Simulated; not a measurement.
# Optical spectrum of GaS, level by level

Aim: to see which settings the spectrum of GaS depends on, and what each costs.

Main program and level: unnamed code; DFT, PBE, plane-wave PAW, default files, scalar-relativistic, independent-particle optical response without local fields.

**1. Starting point**

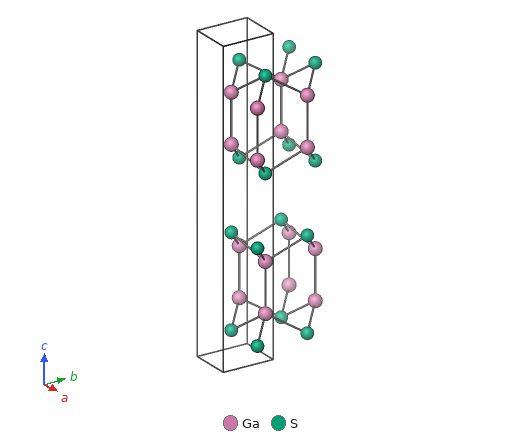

The starting structure, seen slightly off an axis (gallium pink, sulfur teal). 2×2×1 cells are drawn.

**2. Spectrum**

With the density converged, the vertical transitions are summed over the zone.

File input.yaml:

```yaml
crystal:
  lattice:
    - [3.585, 0.0, 0.0]
    - [-1.7925, 3.1047010726, 0.0]
    - [0.0, 0.0, 15.5]
  atoms:
    - { symbol: Ga, position: [0.6666666667, 0.3333333333, 0.83] }
    - { symbol: Ga, position: [0.3333333333, 0.6666666667, 0.33] }
    - { symbol: Ga, position: [0.6666666667, 0.3333333333, 0.67] }
    - { symbol: Ga, position: [0.3333333333, 0.6666666667, 0.17] }
    - { symbol: S, position: [0.6666666667, 0.3333333333, 0.4] }
    - { symbol: S, position: [0.3333333333, 0.6666666667, 0.9] }
    - { symbol: S, position: [0.6666666667, 0.3333333333, 0.1] }
    - { symbol: S, position: [0.3333333333, 0.6666666667, 0.6] }
kpoints:
  mp_grid: { grid: [7, 7, 2] }
scf:
  occupations: { method: fixed }
hamiltonian:
  xc: pbe
  pseudopotentials: { kind: paw }
output:
  optics:
    e_range: [0, 14]
    de: 0.05
    sigma: 0.1
    nscf_kmesh: { grid: [9, 9, 2] }
    bands: { spectra_wanted_up_to: 14 }
```

Run with:

```
$ dft run input.yaml --threads 4 --pin off --max-ram 8192MiB --backend cpu --events-out ev --progress --plain --runs-dir out
```

Numbers of over 12 decimals in the logs are rounded to 6 here.

Output:

```text
[...]
Crystal: 8 atoms, lattice volume = 172.520 Å³
Basis set: ecut = 420 eV, 3333 PW (Γ)
Bands: 46, of which v1, the nominal top of the filled ones, is band 38 counted from 1 (37 counted from 0)
[...]
Space group: P63/mmc (ITA 194), of the structure as read, at distance tolerance 5.6e-5 Å
k-points: 16 of 98
[...]
preconditioner: auto → Resta (q_TF=auto, 2.380 Å⁻¹)  ε∞=4.0  [insulator: Δε(μ)=1.590 eV  Ē_g=14.155 eV  n_scr=52 (ndim 8)  ℏωp=24.6 eV  f_vac=0.035  ε∞_Penn≈4.0]
[...]
SCF 1 converged in 10 iterations: F = -18745.465152 eV  dr2 = 1.02e-12
[...]
SCF converged after 10 iterations
Free energy (F): -18745.465152 eV
[...]
Fermi energy:    6.351040 eV
[...]
(head of the table of spectra)
# eps_inf(xx yy zz) = 7.518122 7.518122 7.637194
# eps_inf_bands = all
# eps_inf_summed_bands(xx yy zz) = 7.461849 7.461849 7.579818
# eps_inf_completed(xx yy zz) = 7.518122 7.518122 7.637194
# k_sum = mesh_cells
# eps2_relative_error = 0.0006
# eps_inf_relative_error = 0.0038
# f_sum_n_eff(xx yy zz) = 35.327199 35.327199 35.117376 of n_electrons = 76.000000
# f_sum_n_eff_momentum_only(xx yy zz) = 40.667905 40.667905 40.349665
# n_bands = 94
# n_bands_set_by = photon_energy
# valid_up_to_ev = 20.926773
# evaluated_top_ev = 38.600000
# all_electron_strengths = true
# band_completion = completed
# lanczos_steps = 7
# wanted_up_to_ev = 14.000000
# change_inside_cells = 0.0001 (estimated)
```

The job ended after 2.6 min (4 threads of Arm Neoverse V1, shared host; peak memory 1.7 GiB).

Numbers from this step:

- electronic dielectric constant ε∞, mean over x, y and z (by symmetry where fewer were run): 7.558
- absorption onset, first axis (α over 10⁴ cm⁻¹, or the direct gap if that lies higher): 2.863 eV
- main peak of Im epsilon, first axis: 4.999 eV
- photocurrent from vertical transitions in a film 500 nm thick on a perfect mirror (two passes), AM1.5G, no front reflection, all carriers collected: 4.342 mA/cm²
- least direct gap on the mesh: 1.644 eV
- bands summed: 94
- spectra valid up to: 20.93 eV
- program's estimate of the k-sum error in Im epsilon: 0.06 %
- electrons in the f-sum: 35.33

The Im ε has structure finer than the step of the table below, so its rows give means over 0.5 eV, whole bins alone (the curve runs from 0 to 14 eV). Peaks (eV: height): E ∥ x or y 4.00: 9.46, 5.00: 24.8, 7.15: 10.9; E ∥ z 4.05: 15.9, 6.15: 8.82.

Im ε against photon energy; means over each step:

```
photon energy (eV)  E ∥ x or y  E ∥ z
               1.0           0      0
               1.5      1.3e-4  0.113
               2.0      0.0110  0.998
               2.5      0.0485   1.40
               3.0        1.07   2.33
               3.5        4.16   9.89
               4.0        7.02   13.8
               4.5        9.45   9.83
               5.0        21.7   6.27
               5.5        15.1   6.70
               6.0        9.03   7.94
               6.5        7.57   7.61
               7.0        9.44   8.02
               7.5        7.37   7.12
               8.0        4.67   4.84
               8.5        3.55   2.66
               9.0        2.66   2.28
               9.5        2.45   2.28
              10.0        1.94   3.31
              10.5        1.75   2.68
              11.0        1.57   2.28
              11.5        1.28   2.08
              12.0       0.951   1.53
              12.5       0.825   1.34
              13.0       0.740   1.07
              13.5       0.601   1.04
```

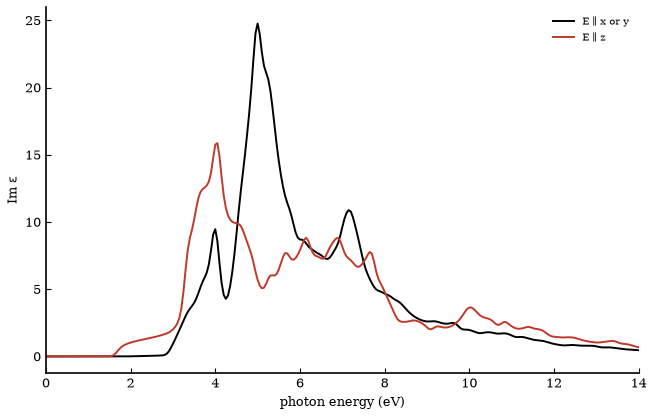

Im ε against photon energy.

**3. Functional LDA**

Another local or semilocal functional on the same cell shows how much of the result is the choice of functional.

This step: DFT, LDA, plane-wave PAW, default files, scalar-relativistic, independent-particle optical response without local fields.

Changes to input.yaml since step 2:

```diff
@@ -19,3 +19,3 @@
 hamiltonian:
-  xc: pbe
+  xc: lda
   pseudopotentials: { kind: paw }
```

Output:

```text
[...]
Crystal: 8 atoms, lattice volume = 172.520 Å³
Basis set: ecut = 420 eV, 3333 PW (Γ)
Bands: 46, of which v1, the nominal top of the filled ones, is band 38 counted from 1 (37 counted from 0)
[...]
k-points: 16 of 98
[...]
SCF 1 converged in 10 iterations: F = -18311.175599 eV  dr2 = 5.17e-12
[...]
SCF converged after 10 iterations
Free energy (F): -18311.175599 eV
[...]
Fermi energy:    6.100309 eV
[...]
(head of the table of spectra)
# eps_inf(xx yy zz) = 7.926315 7.926315 8.170027
# eps_inf_bands = all
# eps_inf_summed_bands(xx yy zz) = 7.869619 7.869619 8.112215
# eps_inf_completed(xx yy zz) = 7.926315 7.926315 8.170027
# k_sum = mesh_cells
# eps2_relative_error = 0.0006
# eps_inf_relative_error = 0.0038
# f_sum_n_eff(xx yy zz) = 35.277419 35.277419 35.063567 of n_electrons = 76.000000
# f_sum_n_eff_momentum_only(xx yy zz) = 40.843785 40.843785 40.532963
# n_bands = 94
# n_bands_set_by = photon_energy
# valid_up_to_ev = 20.716473
# evaluated_top_ev = 38.500000
# all_electron_strengths = true
# band_completion = completed
# lanczos_steps = 7
# wanted_up_to_ev = 14.000000
# change_inside_cells = 0.0001 (estimated)
```

Wall time 2.6 min (4 threads); peak memory 1.8 GiB; 10 min of CPU time.

Read-outs, printed or worked out from the files:

- electronic dielectric constant ε∞, mean over x, y and z (by symmetry where fewer were run): 8.008
- absorption onset, first axis (α over 10⁴ cm⁻¹, or the direct gap if that lies higher): 2.715 eV
- main peak of Im epsilon, first axis: 4.842 eV
- photocurrent from vertical transitions in a film 500 nm thick on a perfect mirror (two passes), AM1.5G, no front reflection, all carriers collected: 6.545 mA/cm²
- least direct gap on the mesh: 1.400 eV
- spectra valid up to: 20.72 eV
- electrons in the f-sum: 35.28

The Im ε, E ∥ x or y has structure finer than the step of the table below, so its rows give means over 0.5 eV, whole bins alone (the curve runs from 0 to 14 eV). Peaks (eV: height): base run 4.00: 9.46, 5.00: 24.8, 7.15: 10.9; functional LDA 3.95: 9.34, 4.85: 25.3, 7.00: 11.0.

The runs together, line E ∥ x or y. The Im ε, E ∥ x or y by photon energy; means over each step:

| photon energy (eV) | base run | functional LDA |
| --- | --- | --- |
| 1.0 | 0 | 0 |
| 1.5 | 1.3e-4 | 0.00308 |
| 2.0 | 0.0110 | 0.0322 |
| 2.5 | 0.0485 | 0.109 |
| 3.0 | 1.07 | 2.12 |
| 3.5 | 4.16 | 4.96 |
| 4.0 | 7.02 | 7.26 |
| 4.5 | 9.45 | 14.9 |
| 5.0 | 21.7 | 22.1 |
| 5.5 | 15.1 | 12.6 |
| 6.0 | 9.03 | 8.64 |
| 6.5 | 7.57 | 7.92 |
| 7.0 | 9.44 | 10.0 |
| 7.5 | 7.37 | 6.11 |
| 8.0 | 4.67 | 4.45 |
| 8.5 | 3.55 | 3.20 |
| 9.0 | 2.66 | 2.52 |
| 9.5 | 2.45 | 2.39 |
| 10.0 | 1.94 | 1.85 |
| 10.5 | 1.75 | 1.70 |
| 11.0 | 1.57 | 1.47 |
| 11.5 | 1.28 | 1.20 |
| 12.0 | 0.951 | 0.888 |
| 12.5 | 0.825 | 0.801 |
| 13.0 | 0.740 | 0.681 |
| 13.5 | 0.601 | 0.556 |

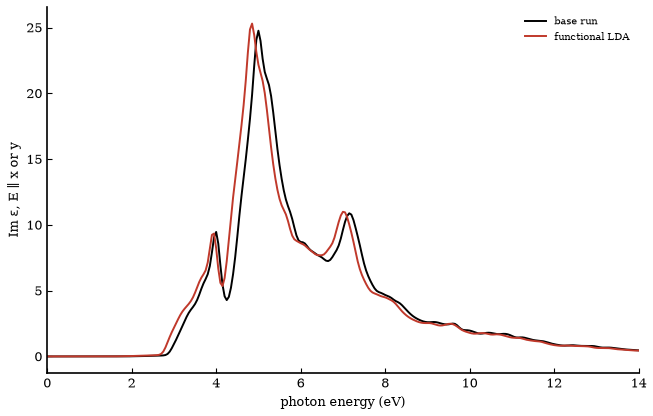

Im ε, E ∥ x or y against photon energy.

ε∞ goes from 7.56 to 8.01, the least direct gap goes from 1.64 to 1.40 eV, the onset goes from 2.86 to 2.71 eV and the main peak goes from 5.00 to 4.84 eV, at about the same cost.

**4. Spin-orbit coupling**

Does spin-orbit coupling matter here? It needs spinor wave functions, so it costs several times more.

This step: DFT, PBE, plane-wave PAW, default files, with spin-orbit coupling, independent-particle optical response without local fields.

Changes to input.yaml since step 3:

```diff
@@ -19,4 +19,7 @@
 hamiltonian:
-  xc: lda
-  pseudopotentials: { kind: paw }
+  xc: pbe
+  pseudopotentials: { kind: paw_fr }
+magnetization:
+  noncollinear: true
+  spin_orbit: true
 output:
```

Output:

```text
Engine: dft, aarch64-unknown-linux-gnu
Pseudopotentials: kind: paw_fr
Pseudopotential: Ga, paw_fr, valence charge 13, recommended cutoff 420 eV (normal), Ga.paw#standard-fr
Pseudopotential: S, paw_fr, valence charge 6, recommended cutoff 420 eV (normal), S.paw#standard-fr
Functional definition: PBE
  parameter kappa = 0.804
  parameter beta = 0.066725
  exchange = pbe_x(kappa = kappa, mu = beta*pi^2/3)
  correlation = pbe_c(beta = beta)
non-collinear run that drives no moment, with spin-orbit: no starting moment large enough to seed its density (crystal.atoms[].spin), no starting occupations that ask for one, no magnetisation constraint and no magnetic field, so the semilocal B_xc is pinned to zero
Crystal: 8 atoms, lattice volume = 172.520 Å³
Basis set: ecut = 420 eV, 3333 PW (Γ)
Bands: 92, of which v1, the nominal top of the filled ones, is band 76 counted from 1 (75 counted from 0)
Symmetry: 24 space group operations + 24 with time reversal
Magnetic group: BNS 194.264 (UNI 1494), of the structure as read, at distance tolerance 5.6e-5 Å
k-points: 16 of 98
Projection manifold: j_resolved (fully-relativistic pseudo-atomic orbitals)
Non-local potential: Ga, projectors of the file, l = 0: 2, l = 1: 4, l = 2: 6, l = 3: 2
Non-local potential: S, projectors of the file, l = 0: 2, l = 1: 4, l = 2: 4
PAW form: soft (Blöchl's): semilocal exchange-correlation on the pseudo side does not see the compensation charge
PAW one-centre angular grid: Ga, 590 points (default); XC on 64 Gauss nodes
PAW one-centre angular grid: S, 110 points (default); XC on 64 Gauss nodes
Initial density: superposition of atomic densities (chi_scale 0.1, normalization cell, long waves kept (reshape's long-wave potential 0.58 eV rms))
Initial wavefunctions: pseudopotential atomic-orbital guess
Functional: x = pbe(κ = 0.804, μ = 0.219515), c = pbe(β = 0.066725)
SCF iter   1: F=—  HF=-18747.835103 eV  |F-HF|=—  |Δ(HF+E_count)|=         —  Δρ=4.49e-2  dr2=9.37e0  dr2_m=0.00e0 (ungated)  ethr=3.10e-3  |M|=0.00e0 ∫|m|=0.00e0 μB  |m|>n=0.0e0 m-floor=0.0e0 τ_xc=0.0e0  β_m=0.30  ⟨swp⟩=4.5  Hψ=2947  notcnv=0  defer=184
preconditioner: auto → Resta (q_TF=auto, 2.380 Å⁻¹)  ε∞=3.8  [insulator: Δε(μ)=1.295 eV  Ē_g=14.646 eV  n_scr=52 (ndim 8)  ℏωp=24.6 eV  f_vac=0.013  ε∞_Penn≈3.8]
spin=Noncollinear: Resta preconditioning applied to the charge; magnetization (m_x, m_y, m_z) channels mix plain (no charge-response kernel on spin).
SCF iter   2: F=—  HF=-18746.481177 eV  |F-HF|=—  |Δ(HF+E_count)|=    1.35e0  Δρ=2.96e-2  dr2=2.88e0  dr2_m=0.00e0 (ungated)  ethr=3.10e-3  |M|=0.00e0 ∫|m|=0.00e0 μB  |m|>n=0.0e0 m-floor=0.0e0 τ_xc=0.0e0  β_m=0.49  ⟨swp⟩=3.0  Hψ=1034  notcnv=0  defer=180
SCF iter   3: F=—  HF=-18745.827951 eV  |F-HF|=—  |Δ(HF+E_count)|=   6.53e-1  Δρ=1.08e-2  dr2=1.89e-1  dr2_m=0.00e0 (ungated)  ethr=3.10e-3  |M|=0.00e0 ∫|m|=0.00e0 μB  |m|>n=0.0e0 m-floor=0.0e0 τ_xc=0.0e0  β_m=0.58  ⟨swp⟩=3.0  Hψ=951  notcnv=0  defer=180
SCF iter   4: F=—  HF=-18745.803934 eV  |F-HF|=—  |Δ(HF+E_count)|=   2.40e-2  Δρ=3.25e-3  dr2=1.73e-2  dr2_m=0.00e0 (ungated)  ethr=2.48e-4  |M|=0.00e0 ∫|m|=0.00e0 μB  |m|>n=0.0e0 m-floor=0.0e0 τ_xc=0.0e0  β_m=0.58  ⟨swp⟩=2.4  Hψ=1534  notcnv=0  defer=188
SCF iter   5: F=—  HF=-18745.805369 eV  |F-HF|=—  |Δ(HF+E_count)|=   1.44e-3  Δρ=1.25e-3  dr2=3.14e-3  dr2_m=0.00e0 (ungated)  ethr=2.28e-5  |M|=0.00e0 ∫|m|=0.00e0 μB  |m|>n=0.0e0 m-floor=0.0e0 τ_xc=0.0e0  β_m=0.72  ⟨swp⟩=2.0  Hψ=1312  notcnv=0  defer=192
SCF iter   6: F=—  HF=-18745.808239 eV  |F-HF|=—  |Δ(HF+E_count)|=   2.87e-3  Δρ=3.71e-4  dr2=2.31e-4  dr2_m=0.00e0 (ungated)  ethr=4.14e-6  |M|=0.00e0 ∫|m|=0.00e0 μB  |m|>n=0.0e0 m-floor=0.0e0 τ_xc=0.0e0  β_m=0.86  ⟨swp⟩=2.8  Hψ=1157  notcnv=0  defer=192
SCF iter   7: F=—  HF=-18745.808679 eV  |F-HF|=—  |Δ(HF+E_count)|=   4.39e-4  Δρ=7.81e-5  dr2=1.33e-5  dr2_m=0.00e0 (ungated)  ethr=3.05e-7  |M|=0.00e0 ∫|m|=0.00e0 μB  |m|>n=0.0e0 m-floor=0.0e0 τ_xc=0.0e0  β_m=0.93  ⟨swp⟩=2.0  Hψ=969  notcnv=0  defer=186
SCF iter   8: F=—  HF=-18745.808720 eV  |F-HF|=—  |Δ(HF+E_count)|=   4.13e-5  Δρ=1.70e-5  dr2=6.72e-7  dr2_m=0.00e0 (ungated)  ethr=1.75e-8  |M|=0.00e0 ∫|m|=0.00e0 μB  |m|>n=0.0e0 m-floor=0.0e0 τ_xc=0.0e0  β_m=0.96  ⟨swp⟩=2.0  Hψ=962  notcnv=0  defer=128
SCF iter   9: F=—  HF=-18745.808796 eV  |F-HF|=—  |Δ(HF+E_count)|=   7.61e-5  Δρ=4.07e-6  dr2=3.33e-8  dr2_m=0.00e0 (ungated)  ethr=8.84e-10  |M|=0.00e0 ∫|m|=0.00e0 μB  |m|>n=0.0e0 m-floor=0.0e0 τ_xc=0.0e0  β_m=0.98  ⟨swp⟩=2.2  Hψ=1078  notcnv=0  defer=128
SCF iter  10: F=—  HF=-18745.808796 eV  |F-HF|=—  |Δ(HF+E_count)|=   1.10e-7  Δρ=8.86e-7  dr2=1.51e-9  dr2_m=0.00e0 (ungated)  ethr=4.39e-11  |M|=0.00e0 ∫|m|=0.00e0 μB  |m|>n=0.0e0 m-floor=0.0e0 τ_xc=0.0e0  β_m=0.97  ⟨swp⟩=2.6  Hψ=1265  notcnv=0  defer=128
SCF iter  11: F=—  HF=-18745.808796 eV  |F-HF|=—  |Δ(HF+E_count)|=   1.40e-9  Δρ=2.01e-7  dr2=1.16e-10  dr2_m=0.00e0 (ungated)  ethr=1.99e-12  |M|=0.00e0 ∫|m|=0.00e0 μB  |m|>n=0.0e0 m-floor=0.0e0 τ_xc=0.0e0  β_m=0.99  ⟨swp⟩=2.9  Hψ=1280  notcnv=0  defer=128
SCF iter  12: F=—  HF=-18745.808796 eV  |F-HF|=—  |Δ(HF+E_count)|=  1.16e-10  Δρ=7.87e-8  dr2=2.02e-11  dr2_m=0.00e0 (ungated)  ethr=1.00e-12  |M|=0.00e0 ∫|m|=0.00e0 μB  |m|>n=0.0e0 m-floor=0.0e0 τ_xc=0.0e0  β_m=0.98  ⟨swp⟩=11.1  Hψ=3178  notcnv=0
SCF iter  13: F=-18745.808796 eV  HF=-18745.808796 eV  |F-HF|=1.09e-11  |Δ(HF+E_count)|=  3.64e-12  Δρ=2.05e-8  dr2=1.88e-12  dr2_m=0.00e0 (ungated)  ethr=1.00e-12  |M|=0.00e0 ∫|m|=0.00e0 μB  |m|>n=0.0e0 m-floor=0.0e0 τ_xc=0.0e0  ⟨swp⟩=3.0  Hψ=1588  notcnv=0
SCF 1 converged in 13 iterations: F = -18745.808796 eV  dr2 = 1.88e-12
[...]
NSCF: frozen V_eff on 24 k-points
```

The job ended after 18 min (4 threads; peak memory 4.8 GiB).

Reading the cycles: dr2 is the Hartree energy of the density residual (eV), the measure of convergence; HF is the Harris–Foulkes estimate of the energy, which meets the free energy F at convergence.

The run was cut off at the time limit after its SCF cycle had converged; no result of it is taken.

**5. What came out**

| Item | Value |
| --- | --- |
| electronic dielectric constant ε∞, mean over x, y and z (by symmetry where fewer were run) (independent particles) | 7.56 |
| absorption onset, first axis (α over 10⁴ cm⁻¹, or the direct gap if that lies higher) | 2.86 eV |
| main peak of Im epsilon, first axis | 5.00 eV |
| photocurrent from vertical transitions in a film 500 nm thick on a perfect mirror (two passes), AM1.5G, no front reflection, all carriers collected | 4.34 mA/cm² |

In words: ε∞ moves in “functional LDA” (+6 %). The absorption coefficient passes 10⁴ cm⁻¹ only at 2.86 eV, 1.22 eV above the least direct gap: the lowest transitions are weak or forbidden for this polarisation, or few states take part. Excitons and phonon-assisted transitions are missing, and so are local fields; PBE gaps are as a rule too small, which pulls the onset down and ε∞ up. In the base run ε includes the program's bounded estimate of what the bands above those summed add. Besides steps told in other documents, this task had 1 step that ran out of time; those not told in a step above aren't shown.

[Logs are printed without paths, hosts, clocks, repeated set-up lines and the standing remarks that a program may print on its own settings, such as how far it seeks lower states.]

[Hosts, paths, dates, database ids (printed as entryN), source tags and the programs' standing remarks are cut or masked in the printed files.]
